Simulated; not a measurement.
# Bands by layer and vacuum level of the (001) face of hcp Tl (6-atom slab)

How far below the vacuum do the levels of the (001) face of hcp Tl (6-atom slab) lie, and where along the normal do they sit? Spin–orbit coupling is left out of the bands unless a step names it.

Program: an electronic-structure code. Level of theory: DFT, PBEsol, plane-wave PAW, default files, scalar-relativistic. Results are calculated unless marked as measured.

**1. Starting point**

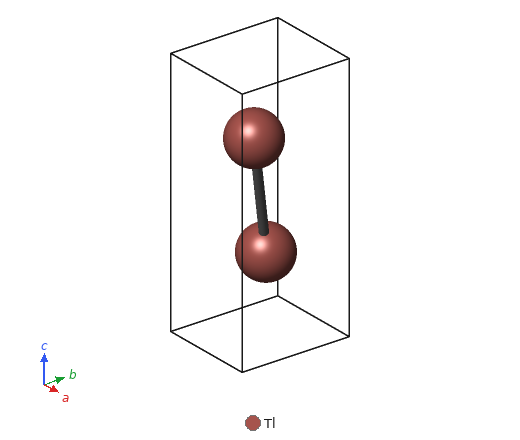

The starting structure, seen slightly off an axis (thallium brown).

**2. The crystal that the slab is cut from**

The crystal itself, as given and without relaxation, is the reference for what the surface changes.

Contents of input.yaml:

```yaml
crystal:
  lattice:
    - [3.456, 0.0, 0.0]
    - [-1.728, 2.9929837955, 0.0]
    - [0.0, 0.0, 5.525]
  atoms:
    - { symbol: Tl, position: [0.6666666667, 0.3333333333, 0.75] }
    - { symbol: Tl, position: [0.3333333333, 0.6666666667, 0.25] }
kpoints:
  mp_grid: { grid: [12, 12, 8] }
scf:
  occupations: { method: fermi_dirac, width: 0.05 }
  n_extra_bands: 12
hamiltonian:
  xc: pbesol
  pseudopotentials: { kind: paw }
output:
  forces: true
  stress: true
  efg: { contact_densities: true }
  dos:
    projected: true
    de: 0.05
    e_range: [-30, 12]
    nscf_kmesh: { grid: [18, 18, 10] }
```

Launch:

```console
dft run input.yaml --threads 4 --pin off --max-ram 10240MiB --backend cpu --events-out ev --progress --plain --runs-dir out
```

Numbers of over 12 decimals in the logs are rounded to 6 here.

What it wrote:

```text
scf.n_extra_bands = 12 over 13 filled bands (N_el = 26.0): the run solves 25 bands
Tl: output.efg is read without spin–orbit coupling, which moves field gradients at and beside such atoms by some per cent and up to a factor of two; PAW files take it under magnetization.noncollinear and magnetization.spin_orbit
Engine: dft, x86_64-unknown-linux-gnu
Pseudopotentials: kind: paw
Pseudopotential: Tl, paw, valence charge 13, recommended cutoff 420 eV (normal), Tl.paw
Functional definition: PBEsol
  exchange = pbesol_x
  correlation = pbesol_c
Crystal: 2 atoms, lattice volume = 57.149 Å³
Basis set: ecut = 420 eV, 1105 PW (Γ), exchange–correlation on 48×48×80 points (8 copies of the dense FFT grid, shifted against one another)
Bands: 25, of which v1, the nominal top of the filled ones, is band 13 counted from 1 (12 counted from 0)
Symmetry: 24 space group operations
Space group: P63/mmc (ITA 194), of the structure as read, at distance tolerance 3.9e-5 Å
k-points: 95 of 1152
Non-local potential: Tl, projectors of the file, l = 0: 2, l = 1: 2, l = 2: 2, l = 3: 1
PAW form: soft (Blöchl's): semilocal exchange-correlation on the pseudo side does not see the compensation charge
PAW frozen core: Tl, regenerated for the run's functional, and the local potential with it (the file was generated under x = pbe(κ = 0.804, μ = 0.219515), c = pbe(β = 0.066725))
PAW one-centre angular grid: Tl, 590 points (default); XC on 64 Gauss nodes
Initial density: superposition of atomic densities (neutral atoms: chi_scale 0, normalization atom), corrected by the library's trained network
Initial wavefunctions: pseudopotential atomic-orbital guess
Functional: x = pbesol(κ = 0.804, μ = 0.123457), c = pbesol(β = 0.046)
SCF iter   1: F=—  HF=-22591.355720 eV  |F-HF|=—  |Δ(HF+E_count)|=         —  Δρ=2.50e-3  dr2=4.07e-3  ethr=1.77e-3  ⟨swp⟩=5.9  Hψ=11870  notcnv=0  defer=116
preconditioner: auto → Kerker (q_TF=auto, 2.393 Å⁻¹)  [metal: Δε(μ)=0.043 eV  Ē_g=19.462 eV  σ=0.050 eV  W_gap=0.21  n_scr=22 (ndim 8)  ℏωp=25.0 eV  f_vac=0.000  D(μ)=0.86/eV (n_scr^D=2)]
SCF iter   2: F=—  HF=-22591.352612 eV  |F-HF|=—  |Δ(HF+E_count)|=   3.11e-3  Δρ=1.13e-3  dr2=1.02e-3  ethr=1.57e-5  ⟨swp⟩=2.9  Hψ=4543  notcnv=0  defer=311
SCF iter   3: F=—  HF=-22591.352229 eV  |F-HF|=—  |Δ(HF+E_count)|=   3.83e-4  Δρ=2.76e-4  dr2=4.46e-5  ethr=3.93e-6  ⟨swp⟩=2.1  Hψ=2944  notcnv=0  defer=311
SCF iter   4: F=—  HF=-22591.352225 eV  |F-HF|=—  |Δ(HF+E_count)|=   3.88e-6  Δρ=7.41e-5  dr2=4.16e-6  ethr=1.71e-7  ⟨swp⟩=2.0  Hψ=3077  notcnv=0  defer=311
SCF iter   5: F=—  HF=-22591.352224 eV  |F-HF|=—  |Δ(HF+E_count)|=   6.97e-7  Δρ=1.78e-5  dr2=1.90e-7  ethr=1.60e-8  ⟨swp⟩=2.0  Hψ=2983  notcnv=0  defer=311
SCF iter   6: F=-22591.352224 eV  HF=-22591.352224 eV  |F-HF|=2.89e-9  |Δ(HF+E_count)|=   1.14e-8  Δρ=6.60e-6  dr2=1.75e-8  ethr=3.85e-10  ⟨swp⟩=9.2  Hψ=10506  notcnv=0
SCF 1 converged in 6 iterations: F = -22591.352224 eV  dr2 = 1.75e-8
  greatest PAW one-centre occupation: 0.962 electrons in one spin orbital (limit 2), on the Tl atom at site 1 (counted from 0), in its partial waves of l = 2
NSCF: frozen V_eff on 222 k-points
SCF converged after 6 iterations
Free energy (F): -22591.352224 eV
Harris-Foulkes:  -22591.352224 eV  (|F-HF|=2.89e-9)
Internal energy: -22591.345296 eV  (E = F + TS)
E sigma→0 (E₀):  -22591.348760 eV
Entropy (-TS):   -0.006928 eV (-3.464 meV/atom)
Fermi energy:    10.254880 eV
--- Per-component energies (eV) ---
  E_band       = 12.620681
  E_kinetic    = 667.231467
  E_local      = -1749.898529  (includes V_loc(G=0)·N_el)
  E_nonlocal   = 638.268771
  E_hartree    = 644.382870
  E_xc         = -457.827891
  E_vxc        = -284.753089  (∫ρ·V_xc dr)
  E_paw        = -20034.768418  (= ΣΔE_a)
  E_vpaw       = -546.990619  (= ΣTr[D̂ρ^β])
  E_aug_tail   = 0.000068  (compensation charges beyond the density's cutoff)
  E_ewald      = -2298.810164
  E_core_change = 0.076530  (= ΣΔE_core)
  E_smearing   = -0.006928  (= −TS)
  E_closure    = -0.000000  (closes the sum)
  Σ components = -22591.352224   (vs F -22591.352224, Δ=0.00e0)
--- Forces (eV/Å), atoms counted from 1 ---
  atom   1  Tl     0.00000000    -0.00000000     0.00000000
  atom   2  Tl     0.00000000     0.00000000     0.00000000
  max |Σ_I F_I| component: 1.16e-18 eV/Å
--- Stress (GPa, compression-positive) ---
        0.097160       0.000000       0.000000
        0.000000       0.097160       0.000000
        0.000000       0.000000      -0.197044
  P = ⅓ Tr σ = -0.0009 GPa (-0.009 kbar)
--- PAW observables at the nuclei: V_zz in 10²¹ V/m², potentials from the cell's mean, atoms counted from 1 ---
  atom   1  Tl V_zz =    -1.393791   η = 0.0000   by run symmetry: allowed
            electrostatic potential = -17135.665513 V   contact ρ = 15264584.348480 e/Å³
  atom   2  Tl V_zz =    -1.393791   η = 0.0000   by run symmetry: allowed
            electrostatic potential = -17135.665513 V   contact ρ = 15264584.348480 e/Å³
--- Band table (eV; the first three rows and the last of 95) ---
  k-point 0: bands = [... 9 lower, -0.8101, 0.1686, 5.1284, 7.3607, 18.2058, 18.2058, 20.2877, 20.2877, ... 8 higher]
  k-point 1: bands = [... 9 lower, -0.8157, 0.2542, 4.4684, 8.1906, 18.2746, 18.2746, 19.9856, 20.2058, ... 8 higher]
  k-point 2: bands = [... 9 lower, -0.8344, 0.5174, 3.4100, 9.7577, 17.8933, 18.4758, 18.4758, 19.9666, ... 8 higher]
  k-point 94: bands = [... 9 lower, -0.7991, 6.1609, 6.1609, 9.2995, 9.2995, 10.4185, 10.4185, 17.8814, ... 8 higher]
```

The job ended after 3.8 s (4 threads of Intel Xeon Platinum 8375C at 2.90GHz (Ice Lake), shared host; peak memory 0.65 GiB).

Numbers from this step:

| Quantity | Value |
| --- | --- |
| free energy | -22591.3522 eV |
| energy at zero smearing | -22591.3488 eV |
| smearing term TS | 0.006928 eV |
| Fermi energy | 10.25 eV |
| symmetry operations | 24 |
| pressure | -9.08e-4 GPa |
| zero of energy | Fermi level |
| share of occupied states in no projected shell | 0.0015 of the occupied states in the window |
| DOS at the Fermi level | 0.7528 states/eV/cell |

This run's widths, added to any smearing of the DOS itself: Gaussian 0.2 eV, Lorentzian 0.2 eV plus 0.03 an eV of depth. Intensity against binding energy, zero at the Fermi level; values in % of the maximum within 13 eV:

```
binding energy (eV)  21.2 eV  60 eV  150 eV  1486.7 eV  9251.7 eV
                  0     33.4  0.174   0.329      0.357      0.939
                  2     36.6  0.217   0.332      0.373      0.880
                  4     31.6  0.370    1.27       1.17       3.55
                  6     36.1  0.631    1.20       1.16       2.75
                  8     24.1   1.14    1.43       1.42       2.26
                 10     4.64   6.52    6.60       6.59       6.82
                 12        -   35.2    35.2       35.2       35.3
```

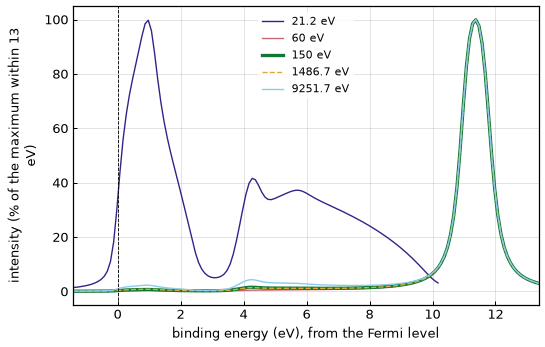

Intensity against binding energy.

Maxima picked by a test of local sharpness, so broad peaks and shoulders can be missing; peaks within 0.45 eV of a curve's cut are left out. Valence peaks, by row:

| photon energy (eV) | binding energy (eV) | height (% of the maximum within 13 eV) | main shell | its share (%) |
| --- | --- | --- | --- | --- |
| 21.2 | 5.7 | 37.24 | Tl 6p | 65.81 |
| 21.2 | 4.3 | 41.74 | Tl 6s | 53.45 |
| 21.2 | 0.95 | 100 | Tl 6p | 95.51 |
| 60 | 11.35 | 100 | Tl 5d | 99.98 |
| 150 | 11.35 | 100 | Tl 5d | 99.9 |
| 1487 | 11.35 | 100 | Tl 5d | 99.89 |
| 9252 | 11.35 | 100 | Tl 5d | 99.62 |
| 9252 | 4.25 | 4.342 | Tl 6s | 85.02 |

The spectra weight each projected shell by its atomic cross section (Dirac–Hartree–Slater) and angular factor, for linear light with the analyser at 30° from the polarisation. Broadening, on top of any smearing of the DOS itself: a Gaussian of 0.2 eV and a Lorentzian of 0.2 eV plus 0.03 times the binding energy (full widths), Fermi edge at 300 K. Curves are cut 10 eV under the photon energy, above any shell that the free atom's threshold puts out of reach, or at the lower edge of the window: 10.2 eV at 21.2 eV, 13.4 eV at 60 eV, 13.4 eV at 150 eV, 13.4 eV at 1486.7 eV and 13.4 eV at 9251.7 eV. Dipole terms alone, which is rough above 3 keV; no background, satellites or final-state effects.

Share of each shell in the spectrum's area (%), by photon energy:

| shell | 21.2 eV | 60 eV | 150 eV | 1486.7 eV | 9251.7 eV |
| --- | --- | --- | --- | --- | --- |
| Tl 6s | 20.6 | 0.1 | 2.6 | 2.3 | 8.1 |
| Tl 6p | 79.4 | 0.3 | 0.6 | 0.9 | 2.7 |
| Tl 5d | 0.0 | 99.6 | 96.8 | 96.8 | 89.2 |

Cross sections used, in Mb an electron:

```
shell  21.2 eV  60 eV  150 eV  1486.7 eV  9251.7 eV
Tl 6s     0.21  0.017  0.0087     4.1e-4     1.7e-5
Tl 6p     0.60  0.036  0.0040     1.9e-4     6.4e-6
Tl 5d        -    2.0   0.042     0.0032     3.7e-5
```

At the Fermi level the DOS is 0.75 states/eV a cell, and on the broadened curves Tl 6p holds 73 % of the total there.

(Part 1 of 3 ends here.)

[Logs are printed without paths, hosts, clocks, repeated set-up lines and the standing remarks that a program may print on its own settings, such as how far it seeks lower states.]

[Hosts, paths, dates, database ids (printed as entryN), source tags and the programs' standing remarks are cut or masked in the printed files.]

[Maps of the electrostatic potential energy from the program leave out the sawtooth potential of an applied field or a dipole correction, so their vacuum need not be flat; work functions include it.]
